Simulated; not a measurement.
# Si_i (6-fold void) (0) in a 108-atom cell of SiC (P6_3mc), part 2 of 2

How does the lattice of SiC (P6_3mc) respond to Si_i (6-fold void) at charge 0, and which states lie at the filling edge? The model is a cell of 108 host atoms with 1 Si put in.

Plane-wave PAW DFT, r2SCAN; relaxation and single points of a defect supercell.

So far: The structure; Relaxing the atoms, r2SCAN.

**2. Relaxing the atoms, r2SCAN (continued)**

Level of this step: plane-wave PAW DFT, r2SCAN; relaxation of all atoms of a defect supercell; PAW set soft_1.

Relaxation path:

| step | energy less that of the first step (eV) | largest force component (eV/Å) |
| --- | --- | --- |
| 1 | 0.0000 | 7.4062 |
| 2 | -5.0707 | 3.1598 |
| 3 | -6.9714 | 0.4983 |
| 4 | -7.0568 | 0.4631 |
| 5 | -7.0867 | 0.1670 |
| 6 | -7.1005 | 0.0569 |
| 7 | -7.1009 | 0.0166 |

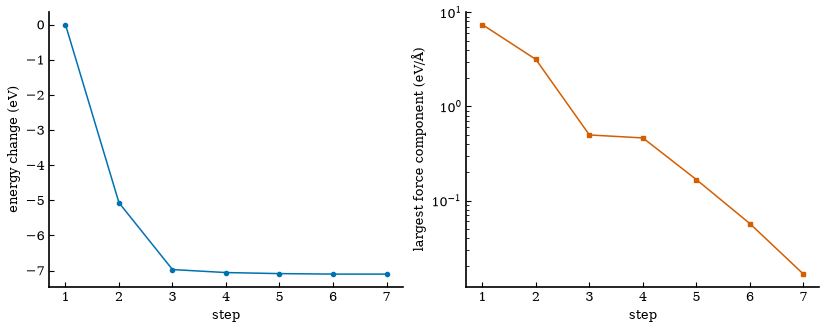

Energy and largest force along the relaxation.

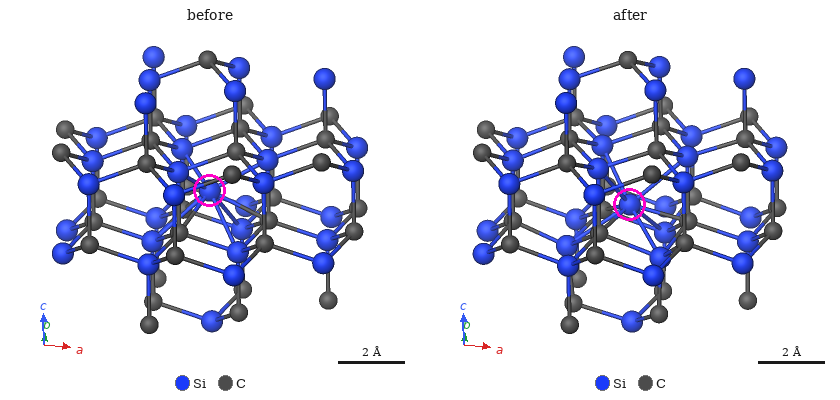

Before and after: the atoms that start within 5 Å of the centre. Si109, which moves most, is ringed if it is among them.

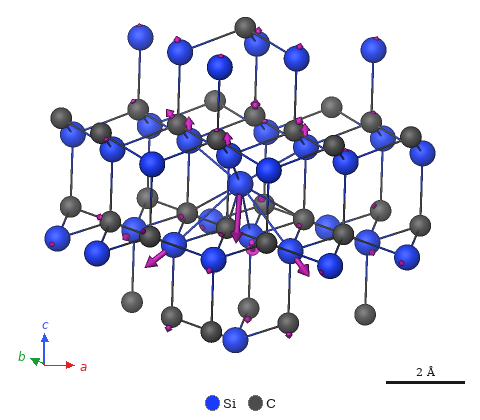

Displacements in the relaxation from the typed sites near the centre, exaggerated, the mean shift taken out; the longest in the cell stands for 0.43 Å.

The atoms that moved most (Å, from the sites as typed, ahead of the random displacement, the mean shift of all atoms taken out):

| atom | dx | dy | dz | length |
| --- | --- | --- | --- | --- |
| Si109 | -0.020 | 0.012 | -0.434 | 0.435 |
| Si14 | -0.013 | 0.187 | -0.145 | 0.237 |
| Si74 | -0.168 | -0.080 | -0.145 | 0.236 |
| Si2 | 0.135 | -0.076 | -0.142 | 0.210 |
| Si17 | -0.008 | 0.005 | 0.122 | 0.123 |
| Si5 | -0.015 | 0.003 | 0.117 | 0.118 |
| Si53 | -0.012 | 0.010 | 0.116 | 0.117 |
| C23 | -0.008 | 0.059 | 0.077 | 0.098 |

The largest force component ends at 0.0166 eV/Å, within the tolerance of 0.02 eV/Å. The energy fell by 7.10 eV, counted from the randomly displaced start.

Neighbours of Si109 at the end:

| atom | distance (Å) |
| --- | --- |
| C8 | 1.859 |
| C56 | 1.860 |
| C20 | 1.861 |
| Si17 | 2.318 |
| Si53 | 2.329 |
| Si5 | 2.331 |
| Si74 | 2.336 |
| Si14 | 2.337 |
| Si2 | 2.337 |

**3. Levels and charges at this geometry**

Defect states can disperse in a cell of this size, so the energy is taken again at a 2×2×2 shifted mesh, on the relaxed structure. This run also reports how far each state near the gap is spread, and the spin density at the nuclei.

The sampling is now a 2×2×2 shifted mesh.

The input, q0_M2.point/input.yaml:

```yaml
crystal:
  checkpoint: "../q0_M2.relax.run"
  host: checkpoint
basis:
  ecutwfc: 500
  xc_grid: 2
hamiltonian:
  xc: r2scan
  pseudopotentials: { kind: paw, paw: { folder: soft_1 } }
kpoints:
  mp_grid: { grid: [2, 2, 2], shift: [0.5, 0.5, 0.5] }
magnetization:
  spin_polarized: true
  initial_magnetization: 2
  spin_locking: { lock_magnetization: hard }
scf:
  occupations: { method: fermi_dirac, width: 0.01 }
  max_iter: 80
output:
  forces: true
  eigenvalues: true
  charged_corrections:
    epsilon: [7.09, 7.09, 7.35]
    static_epsilon: [10.43, 10.43, 10.95]
    defect_position: [0.111111, 0.222222, 0.437048]
  eigenstates: { localisation: true }
  populations: true
  efg: {}
  band_densities: [{ bands: [v1, v1] }, { bands: [c1, c1] }]
  write_density: true
  write_potential: true
  volumetric_format: npy
checkpoint:
  read: "../q0_M2.relax.run"
  write: "../q0_M2.point.run"
  compress: false
  write_wavefunctions: false
  write_every: 100000
```

The run is started by

```
$ dft run input.yaml --threads 4 --pin off --max-ram 15073MiB --backend cpu --events-out ev --progress --plain --runs-dir out
```

Numbers of over 12 decimals in the logs are rounded to 6 here.

Output:

```text
[...]
crystal.checkpoint: the structure is that of <dir>, a `relax` run, at its step 7: its result, under r2scan at a charge of 0 e; 109 atoms read, 0 with a starting moment; crystal.structure_sha256 for this input is
[...]
Crystal: 109 atoms, lattice volume = 1116.095 Å³
Basis set: ecut = 500 eV, 28399 PW (Γ), exchange–correlation on 144×144×240 points (8 copies of the dense FFT grid, shifted against one another)
Bands: 328, of which v1, the nominal top of the filled ones, is band 218 counted from 1 (217 counted from 0)
Symmetry: 1 space group operations
[...]
k-points: 4 of 8 (time reversal used)
[...]
Stability of the state it starts from, as read at its close in the collinear treatment: not read, because the mixer in use, unlike msr1, does not test its closes by its own steps (another_mixer); its run was given moments
Starting moments: Σ|m| = 2 μB on 109 of 109 sites; this step starts from the density that it was given
[...]
SCF iter  12: F=-48760.575251 eV  HF=-48760.575251 eV  |F-HF|=5.09e-11  |Δ(HF+E_count)|=  9.39e-10  Δρ=4.52e-7 (↑4.29e-7 ↓4.52e-7)  dr2=7.56e-9  dr2_τ=2.49e-11  dr2_m=1.47e-10  M=2.000 μB ∫|m|=2.072 μB  ethr=5.35e-12  ⟨swp⟩=7.0  Hψ=12655  notcnv=0
SCF 1 converged in 12 iterations: F = -48760.575251 eV  dr2 = 7.56e-9
[...]
this state was not tested for a lower state beside it, because the mixer in use, unlike msr1, does not test its closes by its own steps (another_mixer; see scf.mixing.algorithm and scf.lower_state_search)
SCF converged after 12 iterations
Magnetization: 2.0000 μB (219.0000 up, 217.0000 down)
Absolute magnetization: 2.0773 μB (∫|ρ↑−ρ↓|, with the PAW one-centre terms)
[...]
Per-site moments (μB) at R_I (Å): [(0.00160955, 0.774352), (0.011536, 0.747506), (0.00352799, 0.773898), [... 106 left out ...]
Free energy (F): -48760.575251 eV
[...]
Internal energy: -48760.573946 eV  (E = F + TS)
E sigma→0 (E₀):  -48760.574598 eV
Entropy (-TS):   -0.001305 eV (-0.012 meV/atom)
Fermi energy:    12.151472 (↑ 12.376311, ↓ 11.354377) eV
[...]
--- Forces (eV/Å), atoms counted from 1 ---
  atom   1  Si     0.06977029    -0.03603820    -0.09164711
  atom   2  Si    -0.18602525     0.09607983     0.07931281
  [... 2 atoms left out ...]
  atom   5  Si     0.03207069    -0.06287686     0.15597865
  [... 2 atoms left out ...]
  atom   8  C     -0.00720030     0.07327197     0.01064569
  [... 2 atoms left out ...]
  atom  11  C     -0.03158177     0.03017142    -0.11929718
  [... 5 atoms left out ...]
  atom  17  Si    -0.00187523    -0.01298351     0.26391947
  [... 2 atoms left out ...]
  atom  20  C      0.23618885    -0.16786349    -0.15345451
  [... 2 atoms left out ...]
  atom  23  C      0.00356935    -0.00492847    -0.25260749
  [... 29 atoms left out ...]
  atom  53  Si     0.06681048     0.00822470     0.17002146
  [... 2 atoms left out ...]
  atom  56  C     -0.05368779    -0.02887396    -0.01237066
  [... 26 atoms left out ...]
  atom  83  C      0.00169243     0.03347513    -0.24402137
  [... 25 atoms left out ...]
  atom 109  Si     0.05738985    -0.04108243     0.07675207
  max |Σ_I F_I| component: 1.97e-2 eV/Å
--- PAW observables at the nuclei: V_zz in 10²¹ V/m², potentials from the cell's mean, atoms counted from 1 ---
  [... 8 lines on atoms farther from the defect left out ...]
  atom   5  Si V_zz =    +4.549822   η = 0.3112   by run symmetry: allowed
            electrostatic potential = -1361.250315 V   contact ρ = 12850.988792 e/Å³   contact ρ_s (e/Å³): all electrons +0.012303, valence +0.011743
  [... 4 lines on atoms farther from the defect left out ...]
  atom   8  C  V_zz =    -0.533955   η = 0.0854   by run symmetry: allowed
[...]
atom  11  C  V_zz =    +0.327162   η = 0.8245   by run symmetry: allowed
[...]
atom  17  Si V_zz =    +4.417459   η = 0.4017   by run symmetry: allowed
[...]
atom  20  C  V_zz =    -0.597081   η = 0.1590   by run symmetry: allowed
[...]
atom  23  C  V_zz =    +0.366879   η = 0.4439   by run symmetry: allowed
[...]
atom  53  Si V_zz =    +4.534867   η = 0.3228   by run symmetry: allowed
[...]
atom  56  C  V_zz =    -0.531114   η = 0.0739   by run symmetry: allowed
[...]
atom  83  C  V_zz =    +0.369969   η = 0.4672   by run symmetry: allowed
[...]
atom 109  Si V_zz =    -6.986432   η = 0.0083   by run symmetry: allowed
[...]
--- Band table (eV; the first three rows and the last of 8) ---
[...]
[... further k-points left out ...]
--- Löwdin populations: 109 sites ---
  site symbol       q [e]    m [muB]
     0     Si      2.9324     0.0064
     1     Si      2.9362     0.0545
  [... 2 atoms left out ...]
     4     Si      2.9693     0.0140
  [... 2 atoms left out ...]
     7      C      4.9183     0.0222
  [... 2 atoms left out ...]
    10      C      4.9657     0.0158
  [... 5 atoms left out ...]
    16     Si      2.9726     0.0179
  [... 2 atoms left out ...]
    19      C      4.9197     0.0314
  [... 2 atoms left out ...]
    22      C      4.9600     0.0059
  [... 29 atoms left out ...]
    52     Si      2.9694     0.0138
  [... 2 atoms left out ...]
    55      C      4.9186     0.0221
  [... 26 atoms left out ...]
    82      C      4.9599     0.0058
  [... 25 atoms left out ...]
   108     Si      3.2903     0.0624
  spilling = 0.011344 (of n_electrons = 436.000000)
--- Band densities, each state counted as filled ---
  window                                       electrons  max residual (eV)  cut levels
  bands: [v1, v1]                    1.000000 + 1.000000             3.8e-4           0
  bands: [c1, c1]                    1.000000 + 1.000000             3.2e-4           0
```

It took 8.9 min on 4 threads of Arm Neoverse V2, shared host; peak memory 9.2 GiB; 34 min of CPU time.

Under r2SCAN at a 2×2×2 shifted mesh the largest force component on this structure is 0.26 eV/Å, so it isn't at rest in these settings.

States next to the filling edge at the first k-point, on the run's own zero (eigenstates.tsv). The participation number counts the atoms that a state is spread over, of 109; bands count from 0.

| spin | band | energy (eV) | occupation | participation | largest share on | share |
| --- | --- | --- | --- | --- | --- | --- |
| down | 211 | 8.867 | 1.00 | 62.2 | C107 | 0.03 |
| down | 212 | 9.052 | 1.00 | 70.8 | C79 | 0.03 |
| down | 213 | 9.093 | 1.00 | 66.9 | C33 | 0.03 |
| down | 214 | 9.187 | 1.00 | 64.0 | C67 | 0.03 |
| down | 215 | 9.310 | 1.00 | 67.6 | C69 | 0.02 |
| down | 216 | 10.749 | 1.00 | 13.2 | Si109 | 0.23 |
| down | 217 | 12.194 | 0.00 | 65.1 | Si2 | 0.04 |
| down | 218 | 12.298 | 0.00 | 61.2 | Si14 | 0.03 |
| down | 219 | 12.597 | 0.00 | 68.7 | Si5 | 0.03 |
| down | 220 | 12.757 | 0.00 | 89.2 | Si17 | 0.02 |
| down | 221 | 12.999 | 0.00 | 93.0 | Si14 | 0.03 |
| up | 213 | 9.079 | 1.00 | 66.6 | C33 | 0.03 |
| up | 214 | 9.174 | 1.00 | 63.7 | C67 | 0.03 |
| up | 215 | 9.300 | 1.00 | 66.9 | C69 | 0.02 |
| up | 216 | 10.707 | 1.00 | 13.4 | Si109 | 0.23 |
| up | 217 | 12.024 | 1.00 | 58.1 | Si2 | 0.04 |
| up | 218 | 12.124 | 1.00 | 57.4 | Si74 | 0.04 |
| up | 219 | 12.538 | 0.00 | 64.9 | Si53 | 0.03 |
| up | 220 | 12.649 | 0.00 | 88.7 | Si109 | 0.02 |
| up | 221 | 12.895 | 0.00 | 90.1 | Si14 | 0.03 |
| up | 222 | 13.247 | 0.00 | 61.9 | Si109 | 0.06 |
| up | 223 | 13.340 | 0.00 | 87.6 | Si109 | 0.04 |

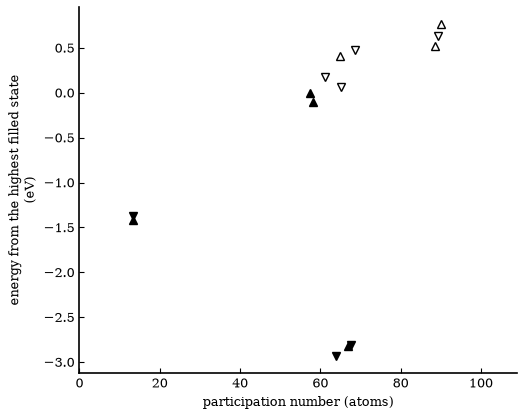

States next to the filling edge at the first k-point: energy against spread. Filled marks are occupied, open marks empty; triangles up and down are the spins.

Under r2SCAN at the first k-point of a 2×2×2 shifted mesh, the highest filled state is spin up, spread over 57 of 109 atoms, and the lowest empty one, 0.07 eV above it, is spin down, spread over 65 of 109 atoms.

Valence electrons by atom (Löwdin), nearest atoms first, with the excess over far atoms of the same element, which can also hold differences between inequivalent host sites (the log counts sites from 0):

| atom | distance from the centre (Å) | electrons | excess |
| --- | --- | --- | --- |
| Si109 | 0.43 | 3.290 | 0.347 |
| C8 | 2.02 | 4.918 | -0.064 |
| C56 | 2.02 | 4.919 | -0.064 |
| C20 | 2.05 | 4.920 | -0.063 |
| Si53 | 2.07 | 2.969 | 0.027 |
| Si5 | 2.07 | 2.969 | 0.026 |
| Si17 | 2.08 | 2.973 | 0.030 |
| C11 | 2.45 | 4.966 | -0.017 |

The atoms' spheres hold 0.41 of the 2 μB, none over 0.02 μB.

Contact couplings A = (2/3) μ0 ge μB gN μN ρs / (2S h), for each element's most abundant magnetic isotope:

| atom | isotope | distance from the centre (Å) | contact spin density (e/Å³) | A (MHz) |
| --- | --- | --- | --- | --- |
| C20 | 13C | 2.05 | 0.378 | 31.4 |
| Si109 | 29Si | 0.43 | 0.439 | -28.9 |
| C56 | 13C | 2.02 | 0.309 | 25.8 |
| C8 | 13C | 2.02 | 0.309 | 25.7 |
| Si14 | 29Si | 2.61 | 0.333 | -22.0 |
| Si74 | 29Si | 2.61 | 0.332 | -21.8 |
| C10 | 13C | 3.94 | 0.251 | 20.9 |
| Si86 | 29Si | 3.96 | 0.272 | -17.9 |
| C22 | 13C | 3.95 | 0.214 | 17.8 |
| C82 | 13C | 3.95 | 0.213 | 17.7 |

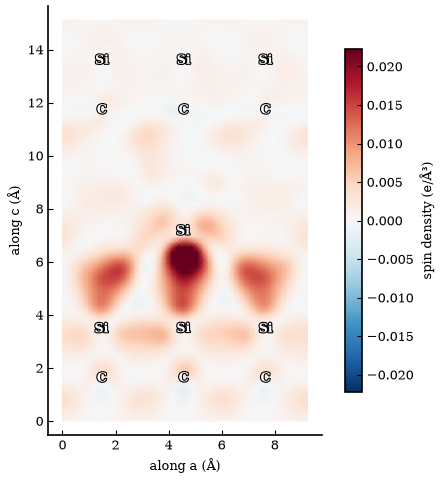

Spin density in the ac plane at fractional y = 0.222, through the centre, with atoms of Si and C within 0.45 Å of it.

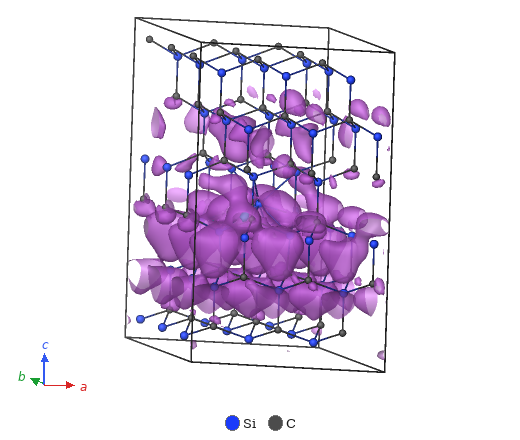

Surfaces of spin density = ±0.0037 e/Å³, which hold about 50 % of the integral of its size. The two colours are the two signs.

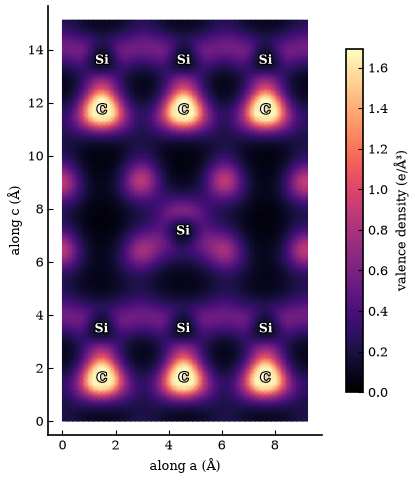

Valence density in the ac plane at fractional y = 0.222, through the centre, with atoms of Si and C within 0.45 Å of it. It is the smooth field of the valence electrons, not physical close to the nuclei.

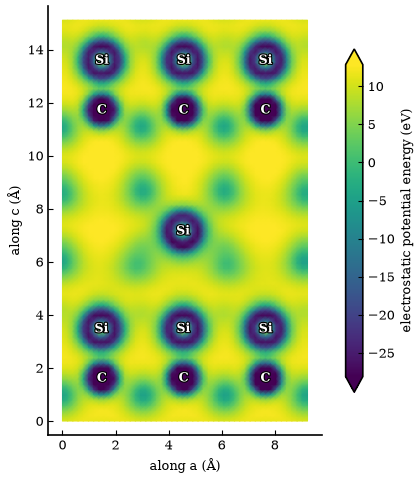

Electrostatic potential energy in the ac plane at fractional y = 0.222, through the centre, with atoms of Si and C within 0.45 Å of it. With pseudopotentials it is smooth inside the atoms' cores, unlike the true potential.

From the caveats of place-levels on the r2SCAN run of this state at a 2×2×2 shifted mesh, each cut to its opening words:

- charge 0 (2 μB): its alignment with the host at atomic sites is doubtful: the mean over the far sites moves by -0.1489 eV from their farther parts to their nearer, more than [...]
- charge 0 (2 μB): its sublattices stand up to 0.0484 Å off the host's, which by the two runs' forces adds about +0.05 eV to its energy against the host's, and moves the band [...]
- charge 0 (2 μB): its moments are held at its close (magnetization.spin_locking), by a field of 0.212 eV a Bohr magneton, and its energy and levels are of the state that this [...]
- charge 0 (2 μB): flagged: stability check not made

**4. Outcome**

* charge: 0
* total moment: 2.00 μB, locked in the input
* energy over the lowest state of this charge, uncorrected: 0.16 eV
* energy gained in the first finished relaxation of this state as set up: 7.10 eV, from the start as set up
* largest displacement from the places given at the start: 0.43 Å
* neighbours of Si109: C 1.86, C 1.86, C 1.86, Si 2.32, Si 2.33, Si 2.33, Si 2.34, Si 2.34, Si 2.34 Å
* highest filled state at the first k-point: spin up, spread over 57 of 109 atoms
* lowest empty state at the first k-point: 0.07 eV above it, spin down, spread over 65 of 109 atoms

What this shows: At charge 0 the cell relaxes by 7.10 eV from its start (a figure that depends in part on that start) in its first finished relaxation; after the last one (r2SCAN) atoms stand up to 0.43 Å from the places given at the start; at the first k-point the highest filled state is spread over 57 of 109 atoms and the lowest empty one lies 0.07 eV above it. place-levels (r2SCAN) holds charge 0 at 0 μB (lowest) and 2 μB (0.16 eV over the lowest), and puts (+1/0) at 2.32 eV above the valence top, with a gap of 2.37 eV. Another run of this charge, with another spin or start, lies 0.16 eV lower under r2SCAN at a 2×2×2 shifted mesh, a margin that sampling or further relaxation can turn. The energy fell by 7.101 eV from the randomly displaced start; against the sites as typed, Si109 ends farthest off, by 0.43 Å, once the mean shift is taken out. Under r2SCAN the spin or a carrier reads as spread out; as far as it is, those hyperfine couplings shrink as the cell grows and aren't those of a centre alone. What this leaves open: r2SCAN makes the gap too small and tends to spread out bound carriers; force components of up to 0.26 eV/Å remain in a run at the final settings.

[Logs are printed without paths, hosts, clocks, repeated set-up lines and the standing remarks that a program may print on its own settings, such as how far it seeks lower states.]

[Hosts, paths, dates, database ids (printed as entryN), source tags and the programs' standing remarks are cut or masked in the printed files.]

[A defect's name tells the site on which it was built; relaxed atoms can leave that site.]

[For some hosts the program warned that the k-mesh of the response run may be too coarse for force constants and the static dielectric constant; such warnings are not shown here.]
